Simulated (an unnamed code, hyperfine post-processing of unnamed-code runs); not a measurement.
**127I NMR of paramagnetic CrI2**

How far does Cr shift the 127I resonances of CrI2 at 340 K?

Method: DFT, PBEsol+U, plane-wave PAW, default files (PAW set soft_2), collinear spin, scalar-relativistic, in the unnamed code.

## 1. Starting point

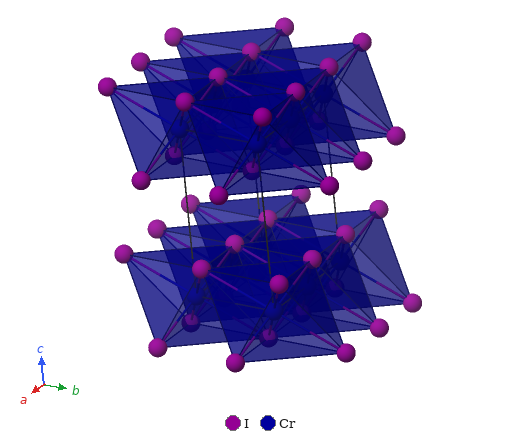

The starting structure, seen slightly off an axis (iodine purple, chromium blue). Some periodic images of atoms are drawn too.

Coordinates:

```cif
data_structure
_symmetry_space_group_name_H-M 'C2/m'
_symmetry_Int_Tables_number 12
_cell_length_a 7.8709
_cell_length_b 3.9470
_cell_length_c 8.0964
_cell_angle_alpha 90.000
_cell_angle_beta 115.397
_cell_angle_gamma 90.000
_cell_volume 227.21
loop_
_atom_site_label
_atom_site_type_symbol
_atom_site_symmetry_multiplicity
_atom_site_Wyckoff_symbol
_atom_site_fract_x
_atom_site_fract_y
_atom_site_fract_z
_atom_site_occupancy
I1 I 4 i 0.22720 0.50000 0.22203 1
Cr1 Cr 2 a 0.00000 0.00000 0.00000 1
```

The cell is a computed entry of the Materials Project; it need not be the form that is stable at ambient conditions. The run's cell holds 6 atoms, a multiple of the primitive cell, so that one ion can be reversed against another. The atoms were relaxed beforehand at this level of theory at fixed cell, with all moments parallel.

## 2. All moments parallel

With all Cr moments parallel, the spin density at each nucleus is that of the fully magnetised paramagnet. A Hubbard U holds the open shell closer to the ion than the plain functional does, which changes how much spin reaches the ligands.

Contents of input.yaml:

```yaml
crystal:
  lattice:
    - [0.0, -7.893932, 0.0]
    - [-3.935452, -1.973483, 0.0]
    - [-0.462957, -1.973483, -7.313896]
  atoms:
    - { symbol: I, position: [0.363607279, 0.7676277014, 0.7779718172] }
    - { symbol: I, position: [0.863607279, 0.7676277014, 0.7779718172] }
    - { symbol: I, position: [0.136392721, 0.2323722986, 0.2220281828] }
    - { symbol: I, position: [0.636392721, 0.2323722986, 0.2220281828] }
    - { symbol: Cr, position: [0.0, 0.0, 0.0], spin: 4.0 }
    - { symbol: Cr, position: [0.5, 0.0, 0.0], spin: 4.0 }
magnetization:
  spin_polarized: true
kpoints:
  mp_grid: { grid: [3, 5, 3] }
scf:
  lower_state_search: "off"
  occupations: { method: fermi_dirac, width: 0.02 }
hamiltonian:
  xc: pbesol
  hubbard: [{ species: Cr, l: d, u_eff: 3.7 }]
output:
  efg:
    contact_densities: true
    quadrupole_moments_barn: { I: -0.68822, Cr: -0.15 }
  forces: false
  write_density: true
  write_potential: true
  elf: true
  volumetric_format: npy
```

Launch:

```sh
$ dft run input.yaml --threads 4 --pin off --max-ram 8192MiB --backend cpu --events-out ev --progress --plain --runs-dir out
```

Numbers of over 12 decimals in the logs are rounded to 6 here.

The log of the run:

```text
[a pick of lines, long numbers rounded; other set-up, energy and force rows are left out]
Functional definition: PBEsol
Crystal: 6 atoms, lattice volume = 227.215 Å³
Basis set: ecut = 420 eV, 4435 PW (Γ)
Symmetry: 4 space group operations
Magnetic group: BNS 2.4 (UNI 4), of the structure as read, at distance tolerance 6.1e-5 Å
k-points: 23 of 45
Functional: x = pbesol(κ = 0.804, μ = 0.123457), c = pbesol(β = 0.046)
SCF iter   1: F=—  HF=-36426.974926 eV  |F-HF|=—  |Δ(HF+E_count)|=         —  Δρ=4.01e-2 (↑4.01e-2 ↓1.79e-2)  dr2=7.71e0  dr2_m=1.31e0  M=8.000 μB ∫|m|=9.871 μB  β_m=0.30  ethr=3.10e-3  ⟨swp⟩=8.1  Hψ=12263  notcnv=0  defer=9
preconditioner: auto → Resta (q_TF=auto, 2.363 Å⁻¹)  ε∞=3.9  [insulator: Δε(μ)=0.141 eV  Ē_g=9.103 eV  σ=0.020 eV  W_gap=0.94  n_scr=52 (ndim 8)  ℏωp=15.6 eV  f_vac=0.182  D(μ)=0.15/eV (n_scr^D=0)  ε∞_Penn≈3.9]
SCF iter   2: F=—  HF=-36426.007190 eV  |F-HF|=—  |Δ(HF+E_count)|=   9.68e-1  Δρ=1.65e-2 (↑1.65e-2 ↓1.46e-2)  dr2=1.36e0  dr2_m=3.19e-1  M=8.000 μB ∫|m|=9.543 μB  β_m=0.30  ethr=3.10e-3  ⟨swp⟩=3.3  Hψ=4400  notcnv=0  defer=287
SCF iter   3: F=—  HF=-36426.042463 eV  |F-HF|=—  |Δ(HF+E_count)|=   3.53e-2  Δρ=1.15e-2 (↑1.15e-2 ↓1.05e-2)  dr2=5.07e-1  dr2_m=1.45e-1  M=8.000 μB ∫|m|=9.460 μB  β_m=0.64  ethr=1.42e-3  ⟨swp⟩=2.1  Hψ=3208  notcnv=0  defer=287
SCF iter   4: F=—  HF=-36426.339455 eV  |F-HF|=—  |Δ(HF+E_count)|=   2.97e-1  Δρ=5.10e-3 (↑5.10e-3 ↓1.29e-3)  dr2=3.79e-2  dr2_m=1.40e-2  M=8.000 μB ∫|m|=9.325 μB  β_m=0.65  ethr=5.28e-4  ⟨swp⟩=3.5  Hψ=5693  notcnv=0  defer=279
SCF iter   5: F=—  HF=-36426.355190 eV  |F-HF|=—  |Δ(HF+E_count)|=   1.57e-2  Δρ=3.68e-3 (↑3.68e-3 ↓4.81e-4)  dr2=4.57e-2  dr2_m=6.63e-3  M=8.000 μB ∫|m|=9.176 μB  β_m=0.62  ethr=3.95e-5  ⟨swp⟩=3.9  Hψ=6087  notcnv=0  defer=278
SCF iter   6: F=—  HF=-36426.355403 eV  |F-HF|=—  |Δ(HF+E_count)|=   2.13e-4  Δρ=1.83e-3 (↑1.83e-3 ↓3.12e-4)  dr2=1.07e-2  dr2_m=1.82e-3  M=8.000 μB ∫|m|=9.149 μB  β_m=0.81  ethr=3.95e-5  ⟨swp⟩=2.8  Hψ=3931  notcnv=0  defer=276
SCF iter   7: F=—  HF=-36426.356316 eV  |F-HF|=—  |Δ(HF+E_count)|=   9.12e-4  Δρ=5.22e-4 (↑5.22e-4 ↓1.30e-4)  dr2=5.77e-4  dr2_m=1.86e-4  M=8.000 μB ∫|m|=9.121 μB  β_m=0.90  ethr=1.11e-5  ⟨swp⟩=2.8  Hψ=4047  notcnv=0  defer=275
SCF iter   8: F=—  HF=-36426.356682 eV  |F-HF|=—  |Δ(HF+E_count)|=   3.66e-4  Δρ=1.42e-4 (↑1.42e-4 ↓2.87e-5)  dr2=6.27e-5  dr2_m=1.04e-5  M=8.000 μB ∫|m|=9.104 μB  β_m=0.95  ethr=6.01e-7  ⟨swp⟩=2.2  Hψ=4474  notcnv=0  defer=270
SCF iter   9: F=—  HF=-36426.356667 eV  |F-HF|=—  |Δ(HF+E_count)|=   1.49e-5  Δρ=2.67e-5 (↑2.67e-5 ↓1.14e-5)  dr2=3.27e-6  dr2_m=2.43e-7  M=8.000 μB ∫|m|=9.101 μB  β_m=0.91  ethr=6.53e-8  ⟨swp⟩=2.9  Hψ=5083  notcnv=0  defer=270
SCF iter  10: F=—  HF=-36426.356670 eV  |F-HF|=—  |Δ(HF+E_count)|=   3.04e-6  Δρ=5.09e-6 (↑5.09e-6 ↓3.22e-6)  dr2=2.93e-7  dr2_m=1.12e-8  M=8.000 μB ∫|m|=9.101 μB  β_m=0.96  ethr=3.40e-9  ⟨swp⟩=3.0  Hψ=5396  notcnv=0  defer=270
SCF iter  11: F=—  HF=-36426.356671 eV  |F-HF|=—  |Δ(HF+E_count)|=   1.14e-6  Δρ=5.75e-6 (↑5.75e-6 ↓9.95e-7)  dr2=1.15e-7  dr2_m=1.50e-8  M=8.000 μB ∫|m|=9.101 μB  β_m=0.98  ethr=1.04e-10  ⟨swp⟩=12.9  Hψ=12422  notcnv=0
SCF iter  12: F=-36426.356671 eV  HF=-36426.356671 eV  |F-HF|=6.84e-10  |Δ(HF+E_count)|=   7.57e-8  Δρ=2.93e-7 (↑2.93e-7 ↓2.23e-7)  dr2=7.61e-10  dr2_m=1.40e-11  M=8.000 μB ∫|m|=9.101 μB  ethr=1.04e-10  ⟨swp⟩=3.9  Hψ=7197  notcnv=0
SCF 1 converged in 12 iterations: F = -36426.356671 eV  dr2 = 7.61e-10
SCF converged after 12 iterations
Magnetization: 8.0000 μB (52.0000 up, 44.0000 down)
Absolute magnetization: 9.1034 μB (∫|ρ↑−ρ↓|, with the PAW one-centre terms)
Per-site moments (μB) at R_I (Å): [(-0.088267, 1.134659), (-0.088267, 1.134659), (-0.088267, 1.134659), (-0.088267, 1.134659), (3.783636, 1.134659), (3.783636, 1.134659)]
Free energy (F): -36426.356671 eV
Fermi energy:    5.568008 eV
--- PAW observables at the nuclei: V_zz in 10²¹ V/m², potentials from the cell's mean, atoms counted from 1 ---
  atom   1  I  V_zz =   -24.146569   η = 0.2741   by run symmetry: allowed   C_q = +401.8251 MHz
            electrostatic potential = -8885.987306 V   contact ρ = 1601680.451810 e/Å³   contact ρ_s (e/Å³): all electrons +0.380164, valence +0.393426
  atom   2  I  V_zz =   -24.146569   η = 0.2741   by run symmetry: allowed   C_q = +401.8251 MHz
            electrostatic potential = -8885.987306 V   contact ρ = 1601680.451810 e/Å³   contact ρ_s (e/Å³): all electrons +0.380164, valence +0.393426
  atom   3  I  V_zz =   -24.146569   η = 0.2741   by run symmetry: allowed   C_q = +401.8251 MHz
            electrostatic potential = -8885.987306 V   contact ρ = 1601680.451810 e/Å³   contact ρ_s (e/Å³): all electrons +0.380164, valence +0.393426
  atom   4  I  V_zz =   -24.146569   η = 0.2741   by run symmetry: allowed   C_q = +401.8251 MHz
            electrostatic potential = -8885.987306 V   contact ρ = 1601680.451810 e/Å³   contact ρ_s (e/Å³): all electrons +0.380164, valence +0.393426
  atom   5  Cr V_zz =    -3.415646   η = 0.0539   by run symmetry: allowed   C_q = +12.3885 MHz
            electrostatic potential = -2854.486159 V   contact ρ = 76128.364507 e/Å³   contact ρ_s (e/Å³): all electrons -1.389305, valence +5.674063
  atom   6  Cr V_zz =    -3.415646   η = 0.0539   by run symmetry: allowed   C_q = +12.3885 MHz
            electrostatic potential = -2854.486159 V   contact ρ = 76128.364507 e/Å³   contact ρ_s (e/Å³): all electrons -1.389305, valence +5.674063
--- Band table (eV; the first three rows and the last of 46) ---
  k-point 0 ↑: bands = ["-66.8848", "-66.8848", "-39.3610", "-39.3604", "-39.3537", "-39.3530", "-39.3489", "-39.3480", "-39.3469", "-39.3458", "-39.2958", "-39.2958", "-39.2955", "-39.2951", "-39.2850", "-39.2848", "-39.2847", "-39.2845", "-39.2765", "-39.2759", "-39.2744", "-39.2732", "-38.4999", "-38.4922", "-38.4905", "-38.4872", "-38.1499", "-38.1497", "-7.7097", "-7.0324", "-6.9682", "-6.8175", "0.2801", "0.447 [...]
  k-point 1 ↑: bands = ["-66.8849", "-66.8848", "-39.3610", "-39.3604", "-39.3537", "-39.3530", "-39.3489", "-39.3480", "-39.3470", "-39.3458", "-39.2958", "-39.2958", "-39.2955", "-39.2952", "-39.2850", "-39.2848", "-39.2847", "-39.2845", "-39.2765", "-39.2759", "-39.2743", "-39.2732", "-38.4999", "-38.4922", "-38.4905", "-38.4872", "-38.1499", "-38.1497", "-7.6724", "-7.0847", "-6.9840", "-6.7993", "0.2372", "0.641 [...]
  k-point 2 ↑: bands = ["-66.8848", "-66.8847", "-39.3610", "-39.3604", "-39.3537", "-39.3530", "-39.3489", "-39.3480", "-39.3469", "-39.3458", "-39.2958", "-39.2957", "-39.2954", "-39.2951", "-39.2850", "-39.2848", "-39.2846", "-39.2845", "-39.2765", "-39.2759", "-39.2742", "-39.2732", "-38.4999", "-38.4923", "-38.4906", "-38.4872", "-38.1500", "-38.1499", "-7.5866", "-7.0200", "-6.9925", "-6.7943", "0.4038", "0.540 [...]
  k-point 22 ↓: bands = ["-63.0528", "-63.0527", "-39.3812", "-39.3809", "-39.3805", "-39.3799", "-39.3769", "-39.3763", "-39.3762", "-39.3754", "-39.3104", "-39.3102", "-39.3102", "-39.3100", "-39.2993", "-39.2993", "-39.2991", "-39.2990", "-39.2838", "-39.2838", "-39.2835", "-39.2831", "-34.9028", "-34.8994", "-34.8901", "-34.8890", "-33.9688", "-33.9683", "-7.3199", "-7.2850", "-7.0100", "-6.8811", "1.6232", "1.66 [...]
Occupation matrices written to <dir>
```

The job ended after 15 s (4 threads of Arm Neoverse V2, shared host; peak memory 1.1 GiB; 57 s of CPU time).

The cell holds 8.00 μB on 2 Cr, so S = 2.00. The contact field is B = (2μ₀/3) μB ρ_s, 7.769 T for 1 e/Å³, and A_iso = γB/(2πS) sums over all ions. The valence part leaves out the polarisation of the shells that the files keep in the core (H has none; for Li and Na most or all inner electrons count as valence):

```
site  atom  atoms in cell               links to Cr  field (T)  valence part (T)  A_iso (MHz)
   I     1              4  bonded to 2 Cr at 2.75 Å       2.95              3.06         12.7
```

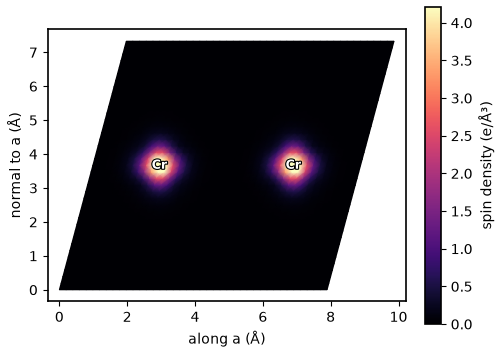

Spin density in the ac plane at fractional y = 0.000, with atoms of Cr within 0.2 Å of it. The map starts off the cell's origin, so that atoms lie inside it.

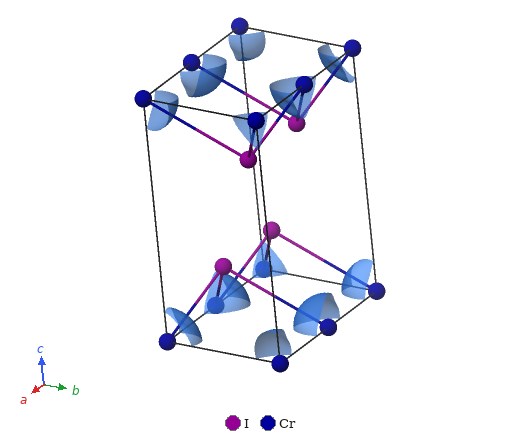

Surface of spin density = 0.24 e/Å³, which holds about 70 % of the integral of its size. Bonds to atoms that aren't drawn are left out.

## 3. Spin flips

Above the ordering point the moments are not free: their couplings set the Weiss constant, which scales every shift. Reversing one ion measures these couplings, and shows at once how much of each shift that ion sends.

input.yaml, the sections that differ from step 2:

```yaml
crystal:
  lattice:
    - [0.0, -7.893932, 0.0]
    - [-3.935452, -1.973483, 0.0]
    - [-0.462957, -1.973483, -7.313896]
  atoms:
    - { symbol: I, position: [0.363607279, 0.7676277014, 0.7779718172] }
    - { symbol: I, position: [0.863607279, 0.7676277014, 0.7779718172] }
    - { symbol: I, position: [0.136392721, 0.2323722986, 0.2220281828] }
    - { symbol: I, position: [0.636392721, 0.2323722986, 0.2220281828] }
    - { symbol: Cr, position: [0.0, 0.0, 0.0], spin: -3.8 }
    - { symbol: Cr, position: [0.5, 0.0, 0.0], spin: 3.8 }
output:
  efg:
    contact_densities: true
    quadrupole_moments_barn: { I: -0.68822, Cr: -0.15 }
  forces: false
# magnetization, kpoints, scf, hamiltonian: as in step 2
```

The log of the run:

```text
[a pick of lines, long numbers rounded; other set-up, energy and force rows are left out]
[...]
atom   1  I  V_zz =   -23.828515   η = 0.3484   by run symmetry: allowed   C_q = +396.5324 MHz
[...]
atom   2  I  V_zz =   -23.828515   η = 0.3484   by run symmetry: allowed   C_q = +396.5324 MHz
[...]
atom   3  I  V_zz =   -23.828515   η = 0.3484   by run symmetry: allowed   C_q = +396.5324 MHz
[...]
atom   4  I  V_zz =   -23.828515   η = 0.3484   by run symmetry: allowed   C_q = +396.5324 MHz
[...]
atom   5  Cr V_zz =    -3.441508   η = 0.0829   by run symmetry: allowed   C_q = +12.4823 MHz
[...]
atom   6  Cr V_zz =    -3.441508   η = 0.0829   by run symmetry: allowed   C_q = +12.4823 MHz
[...]
Occupation matrices written to <dir>
```

The job ended after 7 s (4 threads; peak memory 1 GiB).

The parallel state has -36426.3567 eV at zero smearing. Each flip reverses one ion with all its periodic images. It gives an energy and, by half the change of the contact field, the share of that set of ions in each shift at 340 K (ppm; atoms of one site can get unlike shares):

```
atom reversed  energy (eV)  change (meV)              I
          Cr5  -36426.3412          15.4  -5100 / 16800
```

In mean-field theory Θ = ΔE (S + 1) / (6 S k_B): Θ = 45 K. Couplings between an ion and its own images are missing, and in this cell images lie no farther than 1.2 times the shortest distance between magnetic ions, so couplings that may matter are lost and this Θ is not relied on. Θ = 0 is used for the shifts.

## 4. The ladder of functionals

Spin transfer to the ligands hangs on how far the functional delocalises the open shell, so other levels show how much the fields depend on it.

Contact fields (T) with all moments parallel; times on 4 threads of Arm Neoverse V2, shared host. HSE06 ran on a 2×4×2 mesh, against 3×5×3 for the first row.

```
              level  moment (μB)   time     I
PBEsol +U Cr 3.7 eV         8.00   15 s  2.95
             PBEsol         8.00  9.1 s  9.00
              HSE06         8.00   98 s  5.47
```

## 5. Shifts at temperature

The shift is δ = B · g μB (S + 1) / (3 k_B (T − Θ)) with g = 2; at 340 K and Θ = 0 K one tesla gives 3951 ppm. The anisotropy is a sum over point dipoles on the Cr ions, scaled alike; on atoms bound to Cr, spin in their own p shell adds an anisotropy that this leaves out.

```
site  nucleus  δ_iso (ppm)  with the calculated Θ  reduced anisotropy (ppm)  asymmetry
   I     127I        11700                  13400                      -651       0.33
```

The reduced anisotropy is δ_zz − δ_iso, with zz the principal value farthest from δ_iso. The Weiss constant adds its own doubt: exchange couplings from semilocal functionals with a U can miss even their sign, and a Θ lower by 100 K would lower every shift by 23 %.

## 6. What came out

- spin of Cr: 2.00
- Weiss constant, mean field (rough, not used): 45 K
- 127I contact shift at 340 K, Θ = 0 K: 11700 ppm

In words: At 340 K the Cr moments shift 127I on I by 11700 ppm, scaled with a pure Curie law. No measured Weiss constant is at hand, and the one from single flips is too rough to scale with, so the shifts are given for a pure Curie law; each 30 K of Θ would move them by about 9 %. The calculated Θ of 45 K would multiply them by 1.15. Over the levels shown that keep the moment, the field at I runs from 2.95 T (PBEsol +U Cr 3.7 eV) to 9.00 T (PBEsol). 2 further runs of this session (trial settings, or flips that did not finish) are not shown. All this holds only well above the ordering temperature and the strongest exchange, neither of which is computed. The orbital (chemical) shift and the pseudocontact shift from g anisotropy are not included. The dipole sum is for a spherical crystallite; bulk susceptibility, which broadens real lines, and quadrupolar couplings are left out.

[Logs are printed without paths, hosts, clocks, repeated set-up lines and the standing remarks that a program may print on its own settings, such as how far it seeks lower states.]

[Hosts, paths, dates, database ids (printed as entryN), source tags and the programs' standing remarks are cut or masked in the printed files.]
